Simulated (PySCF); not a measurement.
**C4H5F3OS: single-point calculation**

- system: C4H5F3OS
- method: BHLYP/def2-SVP, RKS (PySCF 2.14.0)

The geometry comes from this level: PBE0-D4/def2-TZVP.

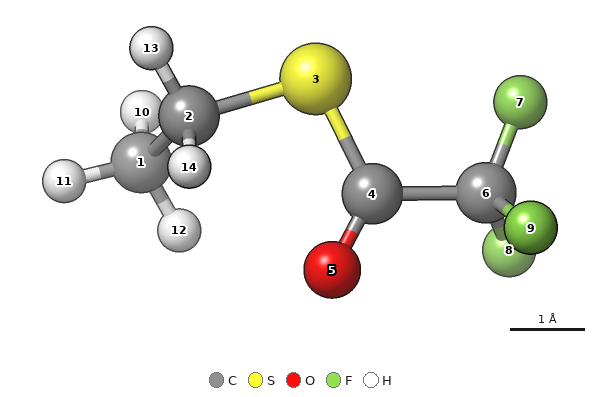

Fig. 1: The structure (ball-and-stick view, seen at a tilt; atoms are numbered from 1 in the order of the input).

## Input file (run.py)
```python
# CCSC(=O)C(F)(F)F
from pyscf import gto, dft

mol = gto.M(
    atom='geometry.xyz',
    basis='def2-svp',
    spin=0,
    max_memory=1860,
    verbose=4,
)

myscf = dft.RKS(mol, xc='bhandhlyp')
myscf.conv_tol = 1e-10
myscf.grids.level = 5
myscf.kernel()
if not myscf.converged:
    myscf = myscf.newton().run(myscf.mo_coeff, myscf.mo_occ)

e_tot = myscf.e_tot
print('E(%s) = %.9f' % ('BHLYP', e_tot))
```

## File geometry.xyz
```
14
C4H5F3OS
C      1.318770    -0.002180    -1.784820
C      0.522610     1.091580    -1.103360
S      0.449370     0.909700     0.692470
C     -0.836080    -0.268920     0.782450
O     -1.448120    -0.728680    -0.139570
C     -1.174400    -0.730420     2.220400
F     -0.464640    -0.077820     3.140960
F     -0.918260    -2.029890     2.343210
F     -2.463520    -0.529060     2.467820
H      2.343950    -0.037510    -1.412520
H      1.352670     0.182270    -2.861580
H      0.856050    -0.976170    -1.624300
H      0.969050     2.075610    -1.259790
H     -0.507450     1.121500    -1.461370
```

Run as:
```bash
OMP_NUM_THREADS=1 python run.py
```

## What the program printed
```
PySCF version 2.14.0

[INPUT] num. atoms = 14
[INPUT] num. electrons = 80
[INPUT] charge = 0
[INPUT] spin (= nelec alpha-beta = 2S) = 0
[INPUT] symmetry False subgroup None
[INPUT] Mole.unit = angstrom
[INPUT] Symbol           X                Y                Z      unit          X                Y                Z       unit  Magmom
[INPUT]  1 C      1.318770000000  -0.002180000000  -1.784820000000 AA    2.492114121293  -0.004119602952  -3.372820981646 Bohr   0.0
[INPUT]  2 C      0.522610000000   1.091580000000  -1.103360000000 AA    0.987589769959   2.062787243053  -2.085048216800 Bohr   0.0
[INPUT]  3 S      0.449370000000   0.909700000000   0.692470000000 AA    0.849186228596   1.719083855517   1.308578649478 Bohr   0.0
[INPUT]  4 C     -0.836080000000  -0.268920000000   0.782450000000 AA   -1.579962218226  -0.508185149418   1.478616206166 Bohr   0.0
[INPUT]  5 O     -1.448120000000  -0.728680000000  -0.139570000000 AA   -2.736550195505  -1.377005632448  -0.263749075206 Bohr   0.0
[INPUT]  6 C     -1.174400000000  -0.730420000000   2.220400000000 AA   -2.219294360689  -1.380293755905   4.195947886984 Bohr   0.0
[INPUT]  7 F     -0.464640000000  -0.077820000000   3.140960000000 AA   -0.878042346518  -0.147058487014   5.935554168214 Bohr   0.0
[INPUT]  8 F     -0.918260000000  -2.029890000000   2.343210000000 AA   -1.735259911143  -3.835936162993   4.428025152342 Bohr   0.0
[INPUT]  9 F     -2.463520000000  -0.529060000000   2.467820000000 AA   -4.655378102389  -0.999778503462   4.663503924724 Bohr   0.0
[INPUT] 10 H      2.343950000000  -0.037510000000  -1.412520000000 AA    4.429423549674  -0.070883626932  -2.669275945471 Bohr   0.0
[INPUT] 11 H      1.352670000000   0.182270000000  -2.861580000000 AA    2.556175836915   0.344440380724  -5.407602483533 Bohr   0.0
[INPUT] 12 H      0.856050000000  -0.976170000000  -1.624300000000 AA    1.617700048934  -1.844693951017  -3.069482144131 Bohr   0.0
[INPUT] 13 H      0.969050000000   2.075610000000  -1.259790000000 AA    1.831239101010   3.922334441408  -2.380658074466 Bohr   0.0
[INPUT] 14 H     -0.507450000000   1.121500000000  -1.461370000000 AA   -0.958941521911   2.119327848700  -2.761589066656 Bohr   0.0

nuclear repulsion = 582.256497004734
number of shells = 71
number of NR pGTOs = 263
number of NR cGTOs = 155
basis = def2-svp
ecp = {}

******** <class 'pyscf.dft.rks.RKS'> ********
method = RKS
initial guess = minao
damping factor = 0
level_shift factor = 0
DIIS = <class 'pyscf.scf.diis.CDIIS'>
diis_start_cycle = 1
diis_space = 8
diis_damp = 0
SCF conv_tol = 1e-10
SCF conv_tol_grad = None
SCF max_cycles = 50
direct_scf = True
direct_scf_tol = 1e-13
XC library pyscf.dft.libxc version 7.0.0
    S. Lehtola, C. Steigemann, M. J.T. Oliveira, and M. A.L. Marques.,  SoftwareX 7, 1–5 (2018)
XC functionals = bhandhlyp
    Defined through Gaussian implementation.
radial grids:
    Treutler-Ahlrichs [JCP 102, 346 (1995); DOI:10.1063/1.469408] (M4) radial grids

becke partition: Becke, JCP 88, 2547 (1988); DOI:10.1063/1.454033
pruning grids: <function nwchem_prune>
grids dens level: 5
symmetrized grids: False
atomic radii adjust function: <function treutler_atomic_radii_adjust>
small_rho_cutoff = 0
Set gradient conv threshold to 1e-05
Initial guess from minao.
tot grids = 507272
init E= -928.949682848007
  HOMO = -0.309564111163656  LUMO = -0.0712142713096542  gap/eV = 6.48583
cycle= 1 E= -927.319466331521  delta_E= 1.63  |g|= 1.21  |ddm|= 3.97
  HOMO = -0.276258585104451  LUMO = -0.0331908277148245  gap/eV = 6.61421
cycle= 2 E= -927.015068175309  delta_E= 0.304  |g|= 1.81  |ddm|= 2.14
  HOMO = -0.325144568574165  LUMO = -0.0222480054858947  gap/eV = 8.24224
cycle= 3 E= -927.597297823508  delta_E= -0.582  |g|= 0.209  |ddm|= 1.42
  HOMO = -0.332584358440349  LUMO = -0.00799136339230344  gap/eV = 8.83263
cycle= 4 E= -927.604977208202  delta_E= -0.00768  |g|= 0.0886  |ddm|= 0.253
  HOMO = -0.33184495199774  LUMO = -0.0106225797026536  gap/eV = 8.74091
cycle= 5 E= -927.606483661934  delta_E= -0.00151  |g|= 0.0124  |ddm|= 0.0858
  HOMO = -0.331242477711393  LUMO = -0.00859415718818557  gap/eV = 8.77971
cycle= 6 E= -927.60652591354  delta_E= -4.23e-05  |g|= 0.00505  |ddm|= 0.0178
  HOMO = -0.331125982370169  LUMO = -0.00916833743295076  gap/eV = 8.76091
cycle= 7 E= -927.606534418494  delta_E= -8.5e-06  |g|= 0.00164  |ddm|= 0.0094
  HOMO = -0.331211792134981  LUMO = -0.00906478590276638  gap/eV = 8.76607
cycle= 8 E= -927.606535570152  delta_E= -1.15e-06  |g|= 0.000591  |ddm|= 0.00346
  HOMO = -0.331160275468591  LUMO = -0.00908999631923457  gap/eV = 8.76398
cycle= 9 E= -927.606535702761  delta_E= -1.33e-07  |g|= 0.000162  |ddm|= 0.00142
  HOMO = -0.331164661918624  LUMO = -0.00907803670556184  gap/eV = 8.76442
cycle= 10 E= -927.60653571216  delta_E= -9.4e-09  |g|= 4.68e-05  |ddm|= 0.000341
  HOMO = -0.331162612455259  LUMO = -0.00907716606384223  gap/eV = 8.76439
cycle= 11 E= -927.606535712783  delta_E= -6.23e-10  |g|= 1.64e-05  |ddm|= 9.67e-05
  HOMO = -0.331162318297322  LUMO = -0.00907792779012073  gap/eV = 8.76436
cycle= 12 E= -927.606535712838  delta_E= -5.43e-11  |g|= 4.36e-06  |ddm|= 1.88e-05
  HOMO = -0.331162605021461  LUMO = -0.00907801842432221  gap/eV = 8.76437
```

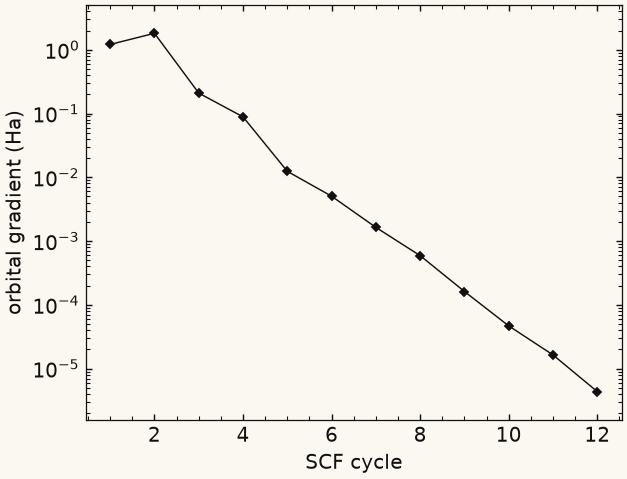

Fig. 2: Convergence of the self-consistent field: orbital gradient against the SCF cycle. The residual falls almost steadily, with no more than small rises.

```
Extra cycle  E= -927.60653571284  delta_E= -2.73e-12  |g|= 4.8e-06  |ddm|= 8.01e-06
converged SCF energy = -927.60653571284
E(BHLYP) = -927.606535713
```

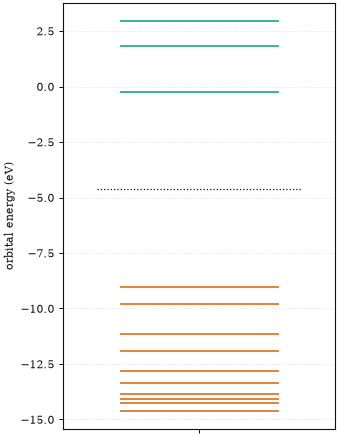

Fig. 3: Orbital energies near the frontier; the dotted line parts filled from empty levels, and levels within 0.02 eV of each other stand side by side. Highest filled −9.01 eV, lowest empty −0.25 eV, 8.76 eV apart.

## Summary

- outcome: converged
- total energy: −927.606536 hartree
- basis functions: 155
- HOMO: −9.01 eV
- LUMO: −0.25 eV
- dipole moment: 3.02 D
- hardware: 1 thread of Intel Xeon @ 2.70GHz, 189 GiB of memory available, shared host
- wall time: 71 s
- peak memory: 1.1 GiB
